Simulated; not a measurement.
## Single-point calculation of SnH$_{4}$Se

- system: SnH$_{4}$Se
- method: RKS wB97M-V/def2-TZVPP

The geometry comes from this level: PBE0-D4/def2-TZVP.

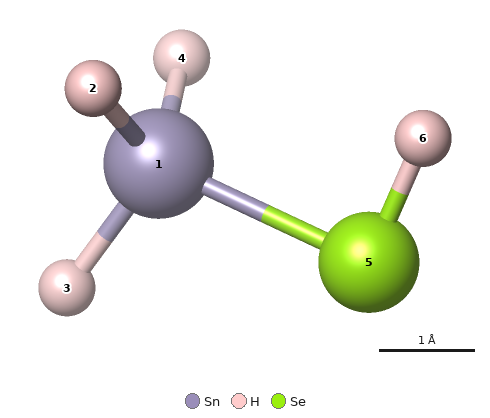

The structure (ball-and-stick view, seen at a tilt; atoms are numbered from 1 in the order of the input). Sticks mark near contacts. Bond lengths as drawn: H–Se 1.47 Å, H–Sn 1.70 to 1.71 Å and Se–Sn 2.53 Å.

Key numbers

| quantity | value |
| --- | --- |
| outcome | converged |
| total energy | −71241.1134 eV |
| SCF solution under orbital rotations | stable |
| hardware | 4 threads of AMD EPYC, 31 GiB of memory available, shared host |
| wall time | 3.6 s (CPU time 13 s) |
| peak memory | 0.46 GiB |

Input
```yaml
crystal:
  periodic: [false, false, false]
  atoms:
    - {symbol: Sn, position_ang: [-0.897920, 0.901681, -0.167309]}
    - {symbol: H, position_ang: [-1.034775, 2.296637, -1.138507]}
    - {symbol: H, position_ang: [-2.016844, 0.934658, 1.114742]}
    - {symbol: H, position_ang: [-1.096556, -0.498262, -1.120598]}
    - {symbol: Se, position_ang: [1.374569, 0.858617, 0.950808]}
    - {symbol: H, position_ang: [2.074053, 0.834990, -0.340638]}
basis:
  gaussian: {orbitals: def2-TZVPP}
hamiltonian: {xc: {name: wB97M-V}}
```

Launch command:
```bash
dft run in.yaml --threads 4 --pin off --events-out ev --progress --plain --max-ram 9574MiB
```

Log
```
Functional definition: wB97M-V
  name "wB97M-V"
  cite "Mardirossian & Head-Gordon, J. Chem. Phys. 144, 214110 (2016) doi:10.1063/1.4952647"
  cite "Becke, J. Chem. Phys. 107, 8554 (1997) doi:10.1063/1.475007"
  cite "Vydrov & Van Voorhis, J. Chem. Phys. 133, 244103 (2010) doi:10.1063/1.3521275"
  # Of w^i u^j: cxij and so on, Table III.
  parameter omega = 0.3/bohr
  parameter cx = 0.15
  parameter cx01 = 1.007
  parameter cx10 = 0.259
  parameter css00 = 0.443
  parameter css04 = -1.437
  parameter css10 = -4.535
  parameter css20 = -3.390
  parameter css43 = 4.278
  parameter cos00 = 1.000
  parameter cos10 = 1.358
  parameter cos20 = 2.924
  parameter cos21 = -8.812
  parameter cos60 = -1.390
  parameter cos61 = 9.142
  parameter b = 6.0
  parameter c = 0.01
  gx(w, u) = 1 - cx + cx01*u + cx10*w
  gss(w, u) = css00 + css04*u^4 + css10*w + css20*w^2 + css43*w^4*u^3
  gos(w, u) = cos00 + cos10*w + (cos20 + cos21*u)*w^2 + (cos60 + cos61*u)*w^6
  exchange = spin_sum(e_x_unif_sr(omega)*gx(b97_w, b97_u_x)) + cx*exact_x_sr(omega) + exact_x_lr(omega)
  correlation = spin_sum(e_c_pw_mod_same_spin*gss(b97_w, b97_u_same))
      + integral(e_c_pw_mod_opposite_spin*gos(b97_w_opposite, b97_u_opposite)) + vv10(b, c)
1063 factors; their error is unknown
227 factors; integrals over basis functions are off by at most 2.1e-5 eV
mean field evaluation 1: about -71240.3483 eV, gradient 1.3e1 eV
mean field evaluation 2: about -71240.7026 eV, gradient 7.7e0 eV
mean field evaluation 4: about -71240.8285 eV, gradient 5.0e-1 eV
mean field evaluation 8: about -71241.1132 eV, gradient 3.5e-1 eV
mean field evaluation 16: about -71241.1133 eV, gradient 1.8e-5 eV
mean field -71241.11334972 eV, -2618.0626266413 hartree, gradient 1.8e-5 eV, S^2 0.000000; 0 other end points of the search recorded, 0 dependent functions left out
reference -71241.11340332 eV, -2618.0626286110 hartree; 30, 30 occupied and 124, 124 virtual orbitals, 1063 factors
Total energy: -71241.11340332 eV, -2618.0626286110 hartree
```
